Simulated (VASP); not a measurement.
**Run report: Te, geometry relaxation (part 1 of 2)**

The run: geometry relaxation of Te (P3₁21, 3 atoms in the cell). Method and program: Kohn-Sham DFT of a periodic cell, PBE with D3(BJ), VASP PAW PBE potentials, recommended, no spin polarisation (VASP 6.6.1).

The structure derives from an entry of the Crystallography Open Database.

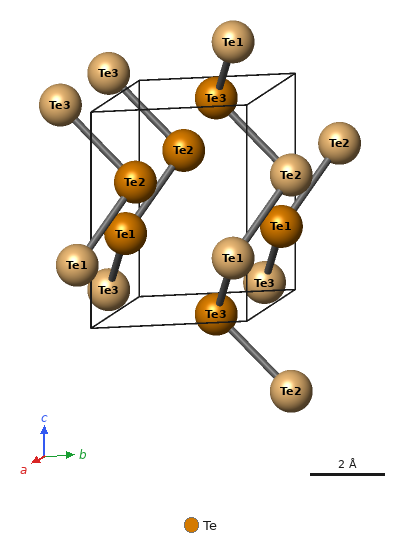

The input geometry (ball-and-stick view of the cell of the calculation, seen slightly off an axis; neighbours outside the cell are drawn fainter; atoms are numbered from 1 in the order of the input).

## INCAR
```
PREC = Accurate
ENCUT = 600
EDIFF = 1E-7
ISMEAR = 0
SIGMA = 0.03
LREAL = False
LASPH = True
NELM = 80
ALGO = Normal
ISIF = 3
LWAVE = False
LCHARG = False
GGA = PE
IVDW = 12
IBRION = 2
NSW = 90
EDIFFG = -0.005
```

## KPOINTS
```
Automatic mesh
0
Gamma
  9 9 6
```

## POSCAR
```
Te                                      
1.0
    4.3126630499     -0.0000000000     -0.0000000000
   -2.1563315249      3.7348757592      0.0000000000
   -0.0000000000      0.0000000000      5.9760815932
  Te            
     3
Direct
     0.2848108540396627    0.0000000000000000    0.3333333332999970
     0.0000000000000003    0.2848108540396633    0.6666666667000030
     0.7151891459603369    0.7151891459603369    0.0000000000000000
```

Hardware: 1 thread of Intel Xeon (Granite Rapids), 360 GiB of memory available, shared host.

Run as:
```bash
cat potpaw_PBE.64/Te/POTCAR > POTCAR
mpirun -np 1 vasp_std > vasp.out
```

## OSZICAR
```
N       E                     dE             d eps       ncg     rms          rms(c)
DAV:   1     0.839551625234E+02    0.83955E+02   -0.73030E+03  1612   0.126E+03
DAV:   2    -0.339461337312E+01   -0.87350E+02   -0.84023E+02  2152   0.163E+02
DAV:   3    -0.927207820760E+01   -0.58775E+01   -0.58178E+01  2012   0.480E+01
DAV:   4    -0.937858627469E+01   -0.10651E+00   -0.10635E+00  1899   0.767E+00
DAV:   5    -0.938051026146E+01   -0.19240E-02   -0.19240E-02  1920   0.105E+00    0.131E+01
DAV:   6    -0.937373342046E+01    0.67768E-02   -0.13685E-02  1752   0.826E-01    0.818E+00
DAV:   7    -0.937466013132E+01   -0.92671E-03   -0.27334E-02  1707   0.119E+00    0.264E-01
DAV:   8    -0.937429053194E+01    0.36960E-03   -0.47388E-03  1652   0.446E-01    0.124E-01
DAV:   9    -0.937431911811E+01   -0.28586E-04   -0.13883E-04  2072   0.915E-02    0.908E-02
DAV:  10    -0.937434599423E+01   -0.26876E-04   -0.35770E-05  1662   0.437E-02    0.203E-02
DAV:  11    -0.937434436223E+01    0.16320E-05   -0.81761E-06  1702   0.198E-02    0.666E-03
DAV:  12    -0.937434462927E+01   -0.26705E-06   -0.83574E-07  1922   0.607E-03    0.245E-03
DAV:  13    -0.937434480683E+01   -0.17755E-06   -0.39023E-07  1667   0.432E-03    0.171E-03
DAV:  14    -0.937434483610E+01   -0.29270E-07   -0.23135E-08   901   0.105E-03
   1 F= -.10744882E+02 E0= -.10744788E+02  d E =-.107449E+02
       N       E                     dE             d eps       ncg     rms          rms(c)
DAV:   1    -0.937382375364E+01    0.52105E-03   -0.32665E-04  1632   0.102E-01    0.116E-02
DAV:   2    -0.937382133026E+01    0.24234E-05   -0.13492E-05  1787   0.233E-02    0.758E-03
DAV:   3    -0.937382009437E+01    0.12359E-05   -0.16277E-06  1792   0.697E-03    0.351E-03
DAV:   4    -0.937381995503E+01    0.13934E-06   -0.92159E-07  1672   0.471E-03    0.696E-03
DAV:   5    -0.937381988600E+01    0.69030E-07   -0.25712E-08   856   0.125E-03
   2 F= -.10744892E+02 E0= -.10744799E+02  d E =-.102368E-04
       N       E                     dE             d eps       ncg     rms          rms(c)
DAV:   1    -0.937330603530E+01    0.51392E-03   -0.31224E-04  1622   0.995E-02    0.115E-02
DAV:   2    -0.937330371671E+01    0.23186E-05   -0.12784E-05  1812   0.227E-02    0.738E-03
DAV:   3    -0.937330254145E+01    0.11753E-05   -0.15465E-06  1767   0.678E-03    0.349E-03
DAV:   4    -0.937330240750E+01    0.13396E-06   -0.88910E-07  1662   0.462E-03    0.683E-03
DAV:   5    -0.937330233897E+01    0.68532E-07   -0.24726E-08   826   0.123E-03
   3 F= -.10744899E+02 E0= -.10744805E+02  d E =-.168829E-04
       N       E                     dE             d eps       ncg     rms          rms(c)
DAV:   1    -0.937227203000E+01    0.10304E-02   -0.12488E-03  1612   0.199E-01    0.228E-02
DAV:   2    -0.937226290019E+01    0.91298E-05   -0.51320E-05  1792   0.455E-02    0.148E-02
DAV:   3    -0.937225765148E+01    0.52487E-05   -0.61779E-06  1752   0.136E-02    0.693E-03
DAV:   4    -0.937225664666E+01    0.10048E-05   -0.35545E-06  1682   0.925E-03    0.137E-02
DAV:   5    -0.937225651078E+01    0.13588E-06   -0.10007E-07   933   0.245E-03    0.434E-03
DAV:   6    -0.937225642791E+01    0.82867E-07   -0.26937E-08   836   0.134E-03
   4 F= -.10744902E+02 E0= -.10744809E+02  d E =-.198673E-04
       N       E                     dE             d eps       ncg     rms          rms(c)
DAV:   1    -0.937259959758E+01   -0.34309E-03   -0.13178E-04  1612   0.646E-02    0.724E-03
DAV:   2    -0.937259869394E+01    0.90365E-06   -0.54942E-06  1752   0.149E-02    0.487E-03
DAV:   3    -0.937259789539E+01    0.79854E-06   -0.63562E-07  1747   0.440E-03    0.216E-03
DAV:   4    -0.937259756579E+01    0.32961E-06   -0.38308E-07  1612   0.304E-03    0.442E-03
DAV:   5    -0.937259760705E+01   -0.41265E-07   -0.10785E-08   816   0.808E-04
   5 F= -.10744902E+02 E0= -.10744809E+02  d E =-.202694E-04
       N       E                     dE             d eps       ncg     rms          rms(c)
DAV:   1    -0.937262760480E+01   -0.30039E-04   -0.75174E-05  1612   0.509E-02    0.544E-03
DAV:   2    -0.937262778019E+01   -0.17539E-06   -0.31200E-06  1897   0.118E-02    0.169E-03
DAV:   3    -0.937262769682E+01    0.83371E-07   -0.27890E-08   911   0.153E-03
   6 F= -.10744907E+02 E0= -.10744814E+02  d E =-.457828E-05
       N       E                     dE             d eps       ncg     rms          rms(c)
DAV:   1    -0.937271055169E+01   -0.82771E-04   -0.67566E-04  1612   0.152E-01    0.162E-02
DAV:   2    -0.937271281431E+01   -0.22626E-05   -0.28182E-05  1892   0.355E-02    0.518E-03
DAV:   3    -0.937271256866E+01    0.24565E-06   -0.29742E-07  1727   0.465E-03    0.312E-03
DAV:   4    -0.937271220056E+01    0.36810E-06   -0.33508E-08   861   0.141E-03    0.225E-04
DAV:   5    -0.937271217916E+01    0.21397E-07   -0.67137E-09   826   0.635E-04
   7 F= -.10744915E+02 E0= -.10744822E+02  d E =-.125261E-04
```

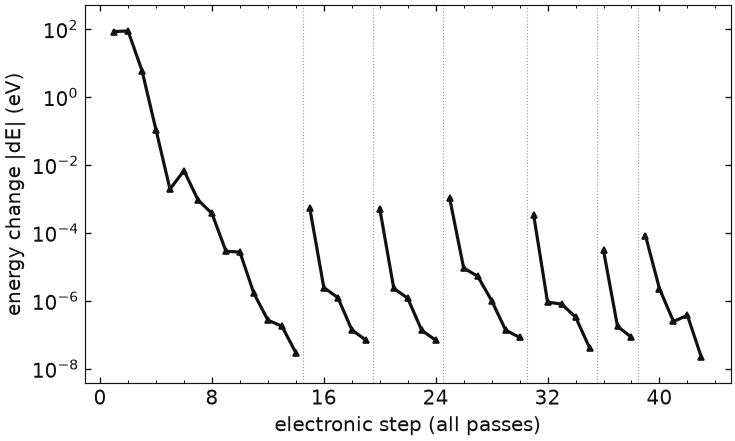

Convergence of the self-consistent field: energy change |dE| against the electronic step. Each stretch between dotted lines is the SCF of one geometry step of a relaxation. The 7 ionic steps take 3 to 14 electronic steps each. The density is held fixed in the first few steps, and dE rises again when its update begins.

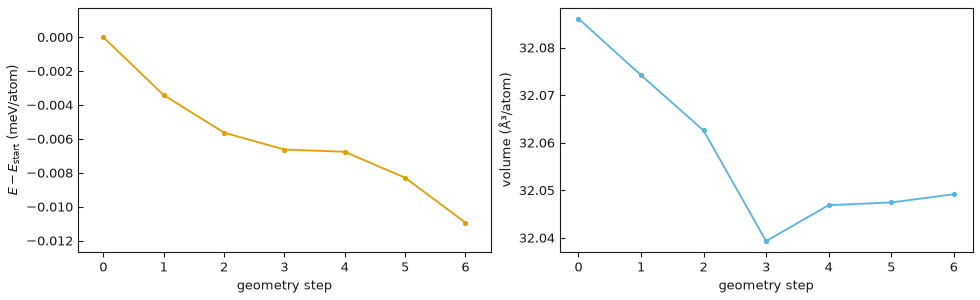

Progress of the relaxation, step by step (steps are counted from 0). Over 6 geometry steps the energy falls by next to nothing (0.0 meV per atom). Largest force component: 0.0077 eV/Å at the start, 0.0022 eV/Å at the end. The atoms keep their places relative to the cell (all moves are under 0.005 Å). The volume changes by −0.1 %, with a = b 4.313 → 4.311 Å (0.0 %), c 5.976 → 5.974 Å (0.0 %). The space group stays P3_121 (No. 152). (Atoms are counted from 1 in the order of the input.)

## Parts of OUTCAR
```
PREC = Accurate
   ENCUT = 600
   EDIFF = 1E-7
   ISMEAR = 0
   LREAL = False
   LASPH = True
   NELM = 80
   ISIF = 3
   GGA = PE
   IVDW = 12
   IBRION = 2
   NSW = 90
   EDIFFG = -0.005
 IVDW          = 12
 VDW_S6        =  1.00000000  s6, scaling of the dipole-dipole dispersion
 VDW_S8        =  0.78750002  s8, scaling of the dipole-quadrupole dispersion
 VDW_A1        =  0.42890000  a1, scaling of the critical radii
 VDW_A2        =  4.44070005  a2, offset of the critical radii
 VDW_RADIUS    = 50.20216178  two-body interaction cutoff (in Angstroms)
 VDW_CNRADIUS  = 21.16708996  CN, coordination number cutoff (in Angstroms)

 ion  position               nearest neighbor table
   1  0.285  0.000  0.333-   3 2.91   2 2.91   3 3.35   3 3.35   2 3.35   2 3.35
   2  0.000  0.285  0.667-   3 2.91   1 2.91   3 3.35   3 3.35   1 3.35   1 3.35
   3  0.715  0.715  0.000-   2 2.91   1 2.91   2 3.35   1 3.35   1 3.35   2 3.35

  LATTYP: Found a hexagonal cell.
 ALAT       =     4.3126630499
 C/A-ratio  =     1.3857056589

  Lattice vectors:

 A1 = (   4.3126630499,   0.0000000000,   0.0000000000)
 A2 = (  -2.1563315249,   3.7348757592,   0.0000000000)
 A3 = (   0.0000000000,   0.0000000000,   5.9760815932)

Analysis of symmetry for initial positions (statically):
=====================================================================
 Subroutine PRICEL returns:
 Original cell was already a primitive cell.

 Routine SETGRP: Setting up the symmetry group for a
 hexagonal supercell.

 Subroutine GETGRP returns: Found  6 space group operations
 (whereof  2 operations were pure point group operations)
 out of a pool of 24 trial point group operations.

The static configuration has the point symmetry C_2 .
 The point group associated with its full space group is D_3 .

Analysis of symmetry for dynamics (positions and initial velocities):
=====================================================================
 Subroutine PRICEL returns:
 Original cell was already a primitive cell.

 Routine SETGRP: Setting up the symmetry group for a
 hexagonal supercell.

 Subroutine GETGRP returns: Found  6 space group operations
 (whereof  2 operations were pure point group operations)
 out of a pool of 24 trial point group operations.

The dynamic configuration has the point symmetry C_2 .
 The point group associated with its full space group is D_3 .

 Subroutine INISYM returns: Found  6 space group operations
 (whereof  2 operations are pure point group operations),
 and found     1 'primitive' translations

----------------------------------------------------------------------------------------

                                     Primitive cell

  volume of cell :      96.2583

  direct lattice vectors                    reciprocal lattice vectors
     4.312663050  0.000000000  0.000000000     0.231875291  0.133873262  0.000000000
    -2.156331525  3.734875759  0.000000000     0.000000000  0.267746523  0.000000000
     0.000000000  0.000000000  5.976081593     0.000000000  0.000000000  0.167333726

  length of vectors
     4.312663050  4.312663050  5.976081593     0.267746523  0.267746523  0.167333726

  position of ions in fractional coordinates (direct lattice)
     0.284810854  0.000000000  0.333333333
     0.000000000  0.284810854  0.666666667
     0.715189146  0.715189146  0.000000000

  ion indices of the primitive-cell ions
   primitive index   ion index
                 1           1
                 2           2
                 3           3

----------------------------------------------------------------------------------------

 KPOINTS: Automatic mesh

Automatic generation of k-mesh.
 Grid dimensions read from file:
 generate k-points for:    9    9    6

 Generating k-lattice:

  Cartesian coordinates                     Fractional coordinates (reciprocal lattice)
     0.025763921  0.014874807  0.000000000     0.111111111  0.000000000  0.000000000
     0.000000000  0.029749614  0.000000000     0.000000000  0.111111111  0.000000000
     0.000000000  0.000000000  0.027888954     0.000000000  0.000000000  0.166666667

  Length of vectors
     0.029749614  0.029749614  0.027888954

  Shift w.r.t. Gamma in fractional coordinates (k-lattice)
     0.000000000  0.000000000  0.000000000

 Subroutine IBZKPT returns following result:
 ===========================================

 Found     62 irreducible k-points:

 Following reciprocal coordinates:
            Coordinates               Weight
  0.000000  0.000000  0.000000      1.000000
  0.111111  0.000000  0.000000      6.000000
  0.222222  0.000000  0.000000      6.000000
  0.333333  0.000000  0.000000      6.000000
  0.444444  0.000000  0.000000      6.000000
  0.111111  0.111111  0.000000      6.000000
  0.222222  0.111111  0.000000     12.000000
  0.333333  0.111111  0.000000     12.000000
  0.444444  0.111111  0.000000      6.000000
  0.222222  0.222222  0.000000      6.000000
  0.333333  0.222222  0.000000     12.000000
  0.333333  0.333333  0.000000      2.000000
  0.000000  0.000000  0.166667      2.000000
  0.111111  0.000000  0.166667      6.000000
  0.000000  0.111111  0.166667      6.000000
  0.222222  0.000000  0.166667      6.000000
  0.000000  0.222222  0.166667      6.000000
  0.333333  0.000000  0.166667      6.000000
  0.000000  0.333333  0.166667      6.000000
  0.444444  0.000000  0.166667      6.000000
  0.000000  0.444444  0.166667      6.000000
  0.111111  0.111111  0.166667     12.000000
  0.222222  0.111111  0.166667     12.000000
 -0.111111  0.333333  0.166667     12.000000
 [... further k-points ...]
   k-points           NKPTS =     62   k-points in BZ     NKDIM =     62   number of bands    NBANDS=     13
   number of dos      NEDOS =    301   number of ions     NIONS =      3
   total plane-waves  NPLWV =  62208
   dimension x,y,z NGX =    36 NGY =   36 NGZ =   48
   dimension x,y,z NGXF=    72 NGYF=   72 NGZF=   96
   ions per type =               3
   NGX,Y,Z   is equivalent  to a cutoff of  13.88, 13.88, 13.35 a.u.
   NGXF,Y,Z  is equivalent  to a cutoff of  27.75, 27.75, 26.71 a.u.
 SYSTEM =  unknown system
   PREC   = accura    normal or accurate (medium, high low for compatibility)
   ISTART =      0    job   : 0-new  1-cont  2-samecut
   ICHARG =      2    charge: 1-file 2-atom 10-const
   ISPIN  =      1    spin polarized calculation?
   LNONCOLLINEAR =      F non collinear calculations
   LSORBIT =      F    spin-orbit coupling
   LASPH  =      T    aspherical Exc in radial PAW
   ENCUT  =  600.0 eV  44.10 Ry    6.64 a.u.   8.61  8.61 11.94*2*pi/ulx,y,z
   NELM   =     80;   NELMIN=  2; NELMDL= -5     # of ELM steps
   EDIFF  = 0.1E-06   stopping-criterion for ELM
   LREAL  =      F    real-space projection
   EDIFFG = -.5E-02   stopping-criterion for IOM
   NSW    =     90    number of steps for IOM
   IBRION =      2    ionic relax: 0-MD 1-quasi-New 2-CG
   NFREE  =      1    steps in history (QN), initial steepest desc. (CG)
   ISIF   =      3    stress and relaxation
   ISYM   =      2    0-nonsym 1-usesym 2-fastsym
   POTIM  = 0.5000    time-step for ionic-motion
   TEBEG  =    0.0;   TEEND  =   0.0 temperature during run
   PSTRESS=    0.0 pullay stress
   NELECT =      18.0000    total number of electrons
   NUPDOWN=      -1.0000    fix difference up-down
   EMIN   =  10.00;   EMAX   =-10.00  energy-range for DOS
   EFERMI =   0.00;   METHOD = LEGACY
   ISMEAR =     0;   SIGMA  =   0.03  broadening in eV -4-tet -1-fermi 0-gaus
   EFERMI_NEDOS =   21; number of points for ismear=-14 and -15
   IALGO  =     38    algorithm
   IMIX   =      4    mixing-type and parameters
     AMIX     =   0.40;   BMIX     =  1.00
     AMIX_MAG =   1.60;   BMIX_MAG =  1.00
  volume/ion in A,a.u.               =      32.09       216.53
  Fermi-wavevector in a.u.,A,eV,Ry     =   0.936166  1.769097 11.924242  0.876407
  Thomas-Fermi vector in A             =   2.063148
   LORBIT       =      0    0 simple, 1 ext, 2 COOP (PROOUT), +10 PAW based schemes
   GGA     = PE    functional components
   LHFCALC =     F    Hartree Fock is set to
   AEXX    =    0.0000 exact exchange contribution
   IVDW    =    12    specifies the selected vdW correction
   LEPSILON=     F    determine dielectric tensor
   LRPA    =     F    only Hartree local field effects (RPA)
 conjugate gradient relaxation of ions
 non-spin polarized calculation
 Gauss-broadening in eV      SIGMA  =   0.03
  energy-cutoff  :      600.00
  volume of cell :       96.26
 maximum number of plane-waves:      3234
 NGX is ok and might be reduce to    36
   NGX = 17   NGY = 17   NGZ = 23

--------------------------------------- Ionic step        1  -------------------------------------------

 number of electron      17.9999999 magnetization

 Free energy of the ion-electron system (eV)
  ---------------------------------------------------
  ext. energy  EPLUGINS =         0.00000000
  ---------------------------------------------------
  free energy    TOTEN  =        -9.37434484 eV

  energy without entropy =       -9.37415783  energy(sigma->0) =       -9.37425133

------------------------ aborting loop because EDIFF is reached ----------------------------------------

 Edisp (eV)   -1.37054

 E8    (eV) :    -0.6296

  FORCE on cell =-STRESS in cart. coord.  units (eV):
  Direction    XX          YY          ZZ          XY          YZ          ZX
  --------------------------------------------------------------------------------------
  -------------------------------------------------------------------------------------
  Total      -0.00698    -0.00698    -0.00909    -0.00000     0.00000     0.00000
  in kB      -0.11612    -0.11612    -0.15131    -0.00000     0.00000     0.00000
  external pressure =       -0.13 kB  Pullay stress =        0.00 kB

 VOLUME and BASIS-vectors are now :
 -----------------------------------------------------------------------------
  energy-cutoff  :      600.00
  volume of cell :       96.26
      direct lattice vectors                 reciprocal lattice vectors
     4.312663050  0.000000000  0.000000000     0.231875291  0.133873262  0.000000000
    -2.156331525  3.734875759  0.000000000     0.000000000  0.267746523  0.000000000
     0.000000000  0.000000000  5.976081593     0.000000000  0.000000000  0.167333726

 POSITION                                       TOTAL-FORCE (eV/Angst)
 -----------------------------------------------------------------------------------
      1.22829      0.00000      1.99203         0.007744      0.000000     -0.000000
     -0.61415      1.06373      3.98405        -0.003872      0.006707      0.000000
      1.54218      2.67114      0.00000        -0.003872     -0.006707      0.000000
 -----------------------------------------------------------------------------------
    total drift:                                0.000000     -0.000000      0.000000

  FREE ENERGIE OF THE ION-ELECTRON SYSTEM (eV)
  ---------------------------------------------------
  free  energy   TOTEN  =       -10.7448819194 eV

  energy  without entropy=      -10.7446949092  energy(sigma->0) =      -10.74478841

--------------------------------------- Ionic step        2  -------------------------------------------

 number of electron      17.9999999 magnetization

------------------------ aborting loop because EDIFF is reached ----------------------------------------

 Edisp (eV)   -1.37107

 E8    (eV) :    -0.6298
```

The PBE+D3(BJ) cell relaxation behind this (3 atoms in its input) needed 1.7 min (wall time) on one MPI rank of Intel Xeon 6975P-C (Granite Rapids). The machine was shared, so the time is rough.
